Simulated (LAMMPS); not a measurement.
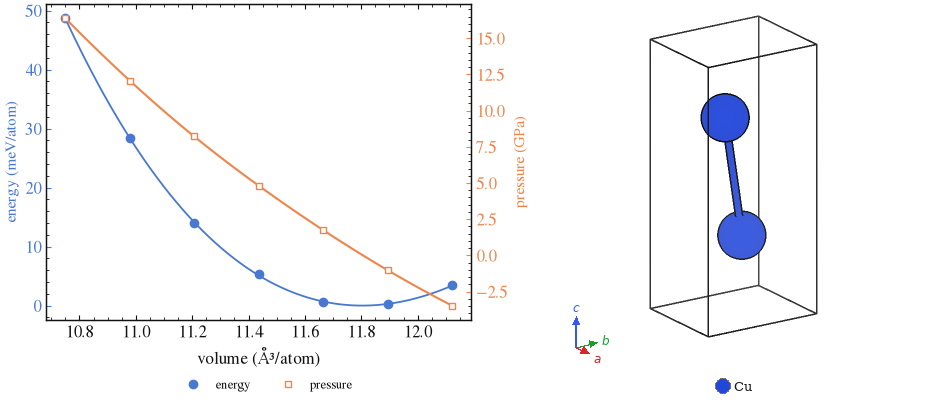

Plotted: energy and pressure against volume for Cu, space group P6_3/mmc (No. 194). The conventional cell is drawn beside the plot.

Cell as given: a = 2.534 Å, b = 2.534 Å, c = 4.113 Å, α = 90.00°, β = 90.00°, γ = 120.00°; 2 atoms.

How it was computed, with LAMMPS 22 Jul 2025 update 4: interatomic potential or force field; energies at scaled volumes of the given cell, shape and fractions fixed unless a setting frees them, counted from the fit's minimum, third-order Birch-Murnaghan fit.

method EAM; potentials AlCu.eam.alloy.

Q: Give the fitted equation-of-state parameters.

A: A third-order Birch–Murnaghan fit gives V0 = 11.80 Å³/atom, B0 = 134 GPa and B′ = 6.0.

Q: Read off the course of the pressure.

A: It falls from 16.39 GPa at volume 10.75 Å³/atom to −3.47 GPa at 12.12 Å³/atom, and changes sign near 11.81 Å³/atom.

Limits of the calculation: shape and atomic fractions are frozen while scaling, which makes layered, chain and framework solids too stiff.

The LAMMPS run behind this took 0.14 s on one thread of Intel Xeon Platinum 8259CL (Skylake/Cascade Lake). Command: `lmp -in in.lammps -log none -nocite`. The host was shared with other jobs, which can slow a run.
